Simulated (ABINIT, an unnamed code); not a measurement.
# PbS (R3m): bands and cutoff in G0W0 with ABINIT

Aim: raise bands and screening cutoff together for PbS (R3m) and follow gap and time.

Program: ABINIT 10.8.3. Level of theory: LDA and many-body steps on it, plane waves. Results are calculated unless marked as measured.

**1. The starting structure**

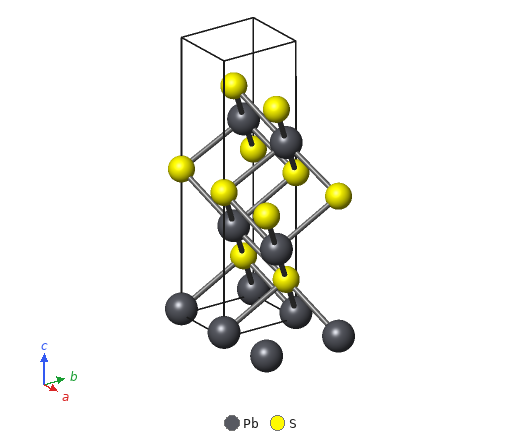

The cell as given, slightly off an axis (lead dark grey, sulfur yellow). 2×1×1 cells are drawn. This picture shows the conventional cell, with its axes. Bonds to atoms that aren't drawn are left out. Some periodic images of atoms are drawn too.

The cell and positions are those that the Materials Project relaxed with its own functionals (PBE, PBE+U or r2SCAN), kept fixed. This is not the form that PbS usually takes at ambient conditions. Spin-orbit coupling is left out unless a step names it.

**2. Empty states on the mesh, 4×4×4 mesh, 181 bands**

This step: ABINIT 10.8.3; DFT, LDA, plane waves, norm-conserving pseudopotentials.

The sums over transitions need many empty states on a uniform mesh; this step solves for them.

Input file run.abi:

```
acell 3*1.0 Angstrom
rprim 
  2.112661705785 1.219745804520 3.451916251808
  -2.112661705785 1.219745804520 3.451916251808
  0.000000000000 -2.439491609106 3.451916251784
ntypat 2
znucl 82 16
natom 2
typat 1 2
xred 
  0.980565780000 0.980565780000 0.980565780000
  0.475035550000 0.475035550000 0.475035550000
pp_dirpath "pseudos"
pseudos "Pb.upf, S.upf"
ecut 32
ngkpt 4 4 4
nshiftk 1
shiftk 0 0 0
kptopt 1
chksymbreak 0
irdden 1
istwfk *1
nband 181
prtvol 0
optdriver 6
gwr_task "HDIAGO"
paral_kgb 0
occopt 1
indata_prefix "in"
outdata_prefix "out"
tmpdata_prefix "tmp"
```

Launch:

```sh
$ OMP_NUM_THREADS=1 mpirun -n 4 abinit run.abi > log
```

What it wrote:

```text
.Version 10.8.3 of ABINIT. v10.8.2 released Aug 2026.

 Symmetries : space group R3 m (#160); Bravais hR (rhombohedral)
[... echo of the input left out ...]
== DATASET  1 ==================================================================
-   mpi_nproc: 4, omp_nthreads: 1 (-1 if OMP is not activated)

--- !DatasetInfo
iteration_state: {dtset: 1, }
dimensions: {natom: 2, nkpt: 13, mband: 181, nsppol: 1, nspinor: 1, nspden: 1, mpw: 3138, }
cutoff_energies: {ecut:  32.0, pawecutdg:  -1.0, }
[...]
Direct band gap semiconductor
 Fundamental gap:     0.328 (eV)
   VBM:     6.439 (eV) at k: [ 5.0000E-01,  0.0000E+00,  0.0000E+00]
   CBM:     6.767 (eV) at k: [ 5.0000E-01,  0.0000E+00,  0.0000E+00]
 Direct gap:         0.328 (eV) at k: [ 5.0000E-01,  0.0000E+00,  0.0000E+00]

== END DATASET(S) ==============================================================
================================================================================

 -outvars: echo values of variables after computation  --------
           etotal      0.0000000000E+00
            nband         181
             nkpt          13
          spgroup         160
 [... the other variables as echoed above ...]

 Calculation completed.
```

Wall time 2.5 min (4 MPI ranks of AMD EPYC 7571, shared host); peak memory 2.4 GiB; 9.9 min of CPU time.

This step gave:

```
gap                                                           : 0.3282 eV
k of the valence top                                          : 0.5, 0, 0
k of the conduction bottom                                    : 0.5, 0, 0
least direct gap                                              : 0.3282 eV
k points computed                                             : 13
lowest point of the top converged band, above the valence top : 108.0553 eV
```

On this mesh the gap is 0.328 eV.

The density comes from a self-consistent run that is not shown.

**3. Screening, 4×4×4 mesh, 33 bands, screening to 76.2 eV**

The RPA dielectric matrix is built and inverted for each q.

This step: RPA screening on LDA, plane waves, norm-conserving pseudopotentials.

Edit run.abi of step 2 so:

```diff
@@ -20,10 +20,11 @@
 chksymbreak 0
-irdden 1
 istwfk *1
-nband 181
-prtvol 0
-optdriver 6
-gwr_task "HDIAGO"
-paral_kgb 0
 occopt 1
+irdwfk 1
+optdriver 3
+nband 33
+ecuteps 2.8
+inclvkb 2
+awtr 1
+symchi 1
 indata_prefix "in"
```

What it wrote:

```text
.Version 10.8.3 of ABINIT. v10.8.2 released Aug 2026.

 Symmetries : space group R3 m (#160); Bravais hR (rhombohedral)
[... echo of the input left out ...]
== DATASET  1 ==================================================================
-   mpi_nproc: 4, omp_nthreads: 1 (-1 if OMP is not activated)

--- !DatasetInfo
iteration_state: {dtset: 1, }
dimensions: {natom: 2, nkpt: 13, mband: 33, nsppol: 1, nspinor: 1, nspden: 1, mpw: 3138, }
cutoff_energies: {ecut:  32.0, pawecutdg:  -1.0, }
electrons: {nelect:   2.80000000E+01, charge:   0.00000000E+00, occopt:   1.00000000E+00, tsmear:   1.00000000E-02, }

 SCREENING: Calculation of the susceptibility and dielectric matrices

 Based on a program developped by R.W. Godby, V. Olevano, G. Onida, and L. Reining.
 Incorporated in ABINIT by V. Olevano, G.-M. Rignanese, and M. Torrent.
.Using double precision arithmetic ; gwpc =  8

[... cell and pseudopotentials left out ...]
--------------------------------------------------------------------------------

 ==== K-mesh for the wavefunctions ====
 Number of points in the irreducible wedge :    13
[... list of points left out ...]
 Together with  6 symmetry operations and time-reversal symmetry
 yields    64 points in the full Brillouin Zone.

 ==== Q-mesh for the screening function ====
 Number of points in the irreducible wedge :    13
[... list of points left out ...]
 Together with  6 symmetry operations and time-reversal symmetry
 yields    64 points in the full Brillouin Zone.

 setmesh: FFT mesh size selected  =    25x   25x   25
          total number of points  =        15625

 vcoul_init : cutoff-mode = AUXILIARY_FUNCTION
 q-points for optical limit:   1
     1)      0.000010    0.000020    0.000030

- screening: taking advantage of time-reversal symmetry
- Maximum band index for partially occupied states nbvw = 14
- Remaining bands to be divided among processors   nbcw = 19
- Number of bands treated by each node ~4

 Number of electrons calculated from density =   28.0000; Expected =   28.0000
 average of density, n =  0.077741
 r_s =    1.4535
 omega_plasma =   26.8956 [eV]

 calculating chi0 at frequencies [eV] :
  1    0.000000E+00    0.000000E+00
  2    0.000000E+00    2.689558E+01

--------------------------------------------------------------------------------
  q-point number  1        q = ( 0.000000, 0.000000, 0.000000) [r.l.u.]
--------------------------------------------------------------------------------
[... chi0 elements left out ...]
 For q-point:  0.000010 0.000020 0.000030
  dielectric constant =  70.9810
  dielectric constant without local fields =  77.4888

  Average fulfillment of the sum rule on Im[epsilon] for q-point    1 :     26.62  [%]
[... wings left out ...]
  q-point number  2        q = ( 0.250000, 0.000000, 0.000000) [r.l.u.]
--------------------------------------------------------------------------------
[... chi0 elements left out ...]
  Average fulfillment of the sum rule on Im[epsilon] for q-point    2 :     45.93  [%]

 [... 11 further q-points ...]
```

The job ended after 17 s (4 MPI ranks; peak memory 0.6 GiB; 68 s of CPU time).

Numbers from this step:

| Item | Value |
| --- | --- |
| ε∞ with local fields, on this mesh, along the program's q direction | 70.98 |
| the same without local fields | 77.49 |
| plasma frequency | 26.90 eV |
| plane waves in the screening matrix | 65 |

Local fields lower ε∞ by 8 %. On a Γ-centred mesh this coarse the value itself is usually too large, while a short band sum pulls it down.

**4. 33 bands, 76.2 eV**

The self-energy is evaluated for the states that the input lists, and the levels follow from it, in one-shot runs by the linearised quasiparticle equation.

This step: G0W0 on LDA, plane waves, norm-conserving pseudopotentials.

Edit run.abi of step 3 so:

```diff
@@ -23,8 +23,17 @@
 irdwfk 1
-optdriver 3
+optdriver 4
 nband 33
+gwcalctyp 0
+ecutsigx 32
+symsigma 1
+nkptgw 2
+kptgw 
+  0.5000000000 0.0000000000 0.0000000000
+  0.0000000000 0.0000000000 0.0000000000
+bdgw 
+  13 16
+  12 17
 ecuteps 2.8
-inclvkb 2
-awtr 1
-symchi 1
+irdscr 1
+ppmodel 1
 indata_prefix "in"
```

What it wrote:

```text
.Version 10.8.3 of ABINIT. v10.8.2 released Aug 2026.

 Symmetries : space group R3 m (#160); Bravais hR (rhombohedral)
[... echo of the input left out ...]
== DATASET  1 ==================================================================
-   mpi_nproc: 4, omp_nthreads: 1 (-1 if OMP is not activated)

--- !DatasetInfo
iteration_state: {dtset: 1, }
dimensions: {natom: 2, nkpt: 13, mband: 33, nsppol: 1, nspinor: 1, nspden: 1, mpw: 3138, }
cutoff_energies: {ecut:  32.0, pawecutdg:  -1.0, }
electrons: {nelect:   2.80000000E+01, charge:   0.00000000E+00, occopt:   1.00000000E+00, tsmear:   1.00000000E-02, }

 SIGMA: Calculation of the GW corrections

 Based on a program developped by R.W. Godby, V. Olevano, G. Onida, and L. Reining.
 Incorporated in ABINIT by V. Olevano, G.-M. Rignanese, and M. Torrent.
.Using double precision arithmetic ; gwpc =  8

[... cell and pseudopotentials left out ...]
--------------------------------------------------------------------------------

 ==== K-mesh for the wavefunctions ====
 Number of points in the irreducible wedge :    13
[... list of points left out ...]
 Together with  6 symmetry operations and time-reversal symmetry
 yields    64 points in the full Brillouin Zone.

 ==== Q-mesh for screening function ====
 Number of points in the irreducible wedge :    13
[... list of points left out ...]
 Together with  6 symmetry operations and time-reversal symmetry
 yields    64 points in the full Brillouin Zone.

 vcoul_init : cutoff-mode = AUXILIARY_FUNCTION
 q-points for optical limit:   1
     1)      0.000010    0.000020    0.000030
 setmesh: FFT mesh size selected  =    45x   45x   45
          total number of points  =        91125

 Number of electrons calculated from density =   28.0000; Expected =   28.0000
 average of density, n =  0.077741
 r_s =    1.4535
 omega_plasma =   26.8956 [eV]

 === KS Band Gaps ===
  >>>> For spin  1
   Minimum direct gap =   0.3282 [eV], located at k-point      :   0.5000  0.0000  0.0000
   Fundamental gap    =   0.3282 [eV], Top of valence bands at :   0.5000  0.0000  0.0000
                                       Bottom of conduction at :   0.5000  0.0000  0.0000
 SIGMA fundamental parameters:
 PLASMON POLE MODEL  1
 number of plane-waves for SigmaX                 3119
 number of plane-waves for SigmaC and W             65
 number of plane-waves for wavefunctions          3119
 number of bands                                    33
 number of independent spin polarizations            1
 number of spinorial components                      1
 number of k-points in IBZ                          13
 number of q-points in IBZ                          13
 number of symmetry operations                       6
 number of k-points in BZ                           64
 number of q-points in BZ                           64
 number of frequencies for dSigma/dE                 9
 frequency step for dSigma/dE [eV]                0.25
 number of omega for Sigma on real axis              0
 max omega for Sigma on real axis  [eV]           0.00
 zcut for avoiding poles [eV]                     0.10

 EPSILON^-1 parameters (SCR file):
 dimension of the eps^-1 matrix on file             65
 dimension of the eps^-1 matrix used                65
 number of plane-waves for wavefunctions          3119
 number of bands                                    33
 number of q-points in IBZ                          13
 number of frequencies                               2
 number of real frequencies                          1
 number of imag frequencies                          1

 matrix elements of self-energy operator (all in [eV])

 Perturbative Calculation

--- !SelfEnergy_ee
iteration_state: {dtset: 1, }
kpoint     : [   0.500,    0.000,    0.000, ]
spin       : 1
KS_gap     :    0.328
QP_gap     :    0.511
Delta_QP_KS:    0.183
data: !SigmaeeData |
     Band     E0 <VxcDFT>   SigX SigC(E0)      Z dSigC/dE  Sig(E)    E-E0       E
       13   4.829 -12.887 -15.724   3.030   0.761  -0.314 -12.740   0.147   4.976
       14   6.439 -13.791 -15.041   1.945   0.782  -0.279 -13.248   0.543   6.982
       15   6.767 -10.406  -6.767  -2.738   0.806  -0.241  -9.680   0.726   7.493
       16   8.376 -11.315  -7.216  -2.818   0.807  -0.239 -10.281   1.034   9.410

--- !SelfEnergy_ee
iteration_state: {dtset: 1, }
kpoint     : [   0.000,    0.000,    0.000, ]
spin       : 1
KS_gap     :    7.008
QP_gap     :    8.110
Delta_QP_KS:    1.103
data: !SigmaeeData |
     Band     E0 <VxcDFT>   SigX SigC(E0)      Z dSigC/dE  Sig(E)    E-E0       E
       12   4.444 -12.574 -15.513   3.179   0.754  -0.326 -12.393   0.181   4.625
       13   4.444 -12.574 -15.513   3.179   0.754  -0.326 -12.393   0.181   4.625
       14   4.447 -12.567 -15.502   3.176   0.755  -0.325 -12.385   0.182   4.629
       15  11.455 -12.341  -7.023  -3.685   0.787  -0.271 -11.056   1.285  12.740
       16  11.479 -12.365  -7.031  -3.705   0.786  -0.273 -11.084   1.280  12.759
       17  11.479 -12.365  -7.031  -3.705   0.786  -0.273 -11.084   1.280  12.759

== END DATASET(S) ==============================================================
================================================================================

 -outvars: echo values of variables after computation  --------
           etotal      0.0000000000E+00
            nband          33
             nkpt          13
          spgroup         160
 [... the other variables as echoed above ...]

 Calculation completed.
```

Wall time 11 s (4 MPI ranks); peak memory 0.76 GiB; 44 s of CPU time.

Numbers from this step:

- G0W0 gap on the points computed: 0.5110 eV
- starting gap on the mesh: 0.3282 eV
- k of the valence top: 0.5, 0, 0
- k of the conduction bottom: 0.5, 0, 0
- Z at the valence top: 0.782
- Z at the conduction bottom: 0.806
- least direct G0W0 gap on the computed points: 0.5110 eV

The gap on the mesh goes from 0.33 eV to 0.51 eV, a correction of +0.18 eV.

**5. Screening, 4×4×4 mesh, 78 bands, screening to 141.5 eV**

This step: RPA screening on LDA, plane waves, norm-conserving pseudopotentials.

Edit run.abi of step 4 so:

```diff
@@ -23,17 +23,8 @@
 irdwfk 1
-optdriver 4
-nband 33
-gwcalctyp 0
-ecutsigx 32
-symsigma 1
-nkptgw 2
-kptgw 
-  0.5000000000 0.0000000000 0.0000000000
-  0.0000000000 0.0000000000 0.0000000000
-bdgw 
-  13 16
-  12 17
-ecuteps 2.8
-irdscr 1
-ppmodel 1
+optdriver 3
+nband 78
+ecuteps 5.2
+inclvkb 2
+awtr 1
+symchi 1
 indata_prefix "in"
```

What it wrote:

```text
.Version 10.8.3 of ABINIT. v10.8.2 released Aug 2026.

 Symmetries : space group R3 m (#160); Bravais hR (rhombohedral)
[... echo of the input left out ...]
== DATASET  1 ==================================================================
-   mpi_nproc: 4, omp_nthreads: 1 (-1 if OMP is not activated)

--- !DatasetInfo
iteration_state: {dtset: 1, }
dimensions: {natom: 2, nkpt: 13, mband: 78, nsppol: 1, nspinor: 1, nspden: 1, mpw: 3138, }
cutoff_energies: {ecut:  32.0, pawecutdg:  -1.0, }
electrons: {nelect:   2.80000000E+01, charge:   0.00000000E+00, occopt:   1.00000000E+00, tsmear:   1.00000000E-02, }

 SCREENING: Calculation of the susceptibility and dielectric matrices

 Based on a program developped by R.W. Godby, V. Olevano, G. Onida, and L. Reining.
 Incorporated in ABINIT by V. Olevano, G.-M. Rignanese, and M. Torrent.
.Using double precision arithmetic ; gwpc =  8

[... cell and pseudopotentials left out ...]
--------------------------------------------------------------------------------

 ==== K-mesh for the wavefunctions ====
 Number of points in the irreducible wedge :    13
[... list of points left out ...]
 Together with  6 symmetry operations and time-reversal symmetry
 yields    64 points in the full Brillouin Zone.

 ==== Q-mesh for the screening function ====
 Number of points in the irreducible wedge :    13
[... list of points left out ...]
 Together with  6 symmetry operations and time-reversal symmetry
 yields    64 points in the full Brillouin Zone.

 setmesh: FFT mesh size selected  =    30x   30x   30
          total number of points  =        27000

 vcoul_init : cutoff-mode = AUXILIARY_FUNCTION
 q-points for optical limit:   1
     1)      0.000010    0.000020    0.000030

- screening: taking advantage of time-reversal symmetry
- Maximum band index for partially occupied states nbvw = 14
- Remaining bands to be divided among processors   nbcw = 64
- Number of bands treated by each node ~16

 Number of electrons calculated from density =   28.0000; Expected =   28.0000
 average of density, n =  0.077741
 r_s =    1.4535
 omega_plasma =   26.8956 [eV]

 calculating chi0 at frequencies [eV] :
  1    0.000000E+00    0.000000E+00
  2    0.000000E+00    2.689558E+01

--------------------------------------------------------------------------------
  q-point number  1        q = ( 0.000000, 0.000000, 0.000000) [r.l.u.]
--------------------------------------------------------------------------------
[... chi0 elements left out ...]
 For q-point:  0.000010 0.000020 0.000030
  dielectric constant =  71.2211
  dielectric constant without local fields =  77.5856

  Average fulfillment of the sum rule on Im[epsilon] for q-point    1 :     61.99  [%]
[... wings left out ...]
  q-point number  2        q = ( 0.250000, 0.000000, 0.000000) [r.l.u.]
--------------------------------------------------------------------------------
[... chi0 elements left out ...]
  Average fulfillment of the sum rule on Im[epsilon] for q-point    2 :     78.34  [%]

 [... 11 further q-points ...]
```

It took 2.3 min on 4 MPI ranks; peak memory 1.1 GiB.

Numbers from this step:

- ε∞ with local fields, on this mesh, along the program's q direction: 71.22
- the same without local fields: 77.59
- plasma frequency: 26.90 eV
- plane waves in the screening matrix: 181

(Part 1 of 2 ends here.)

[Paths, hosts, dates, memory and timing lines, banners, echoed tables and standing remarks are left out of the program output.]

[Logs are printed without paths, hosts, clocks, repeated set-up lines and the standing remarks that a program may print on its own settings, such as how far it seeks lower states.]

[Runs of the session that timed out or met a known fault of the program may be left out.]

[Hosts, paths, dates, database ids (printed as entryN), source tags and the programs' standing remarks are cut or masked in the printed files.]

[G0W0 gaps are taken among the corrected bands and points alone; a level outside them can change the order at an edge.]

[Where the unnamed code stands beside ABINIT at settings called matched, ABINIT's density can come from a denser mesh and the files from another edition; pairs whose starting gaps differed by over 0.03 eV were left out, so agreement reads better than it is.]
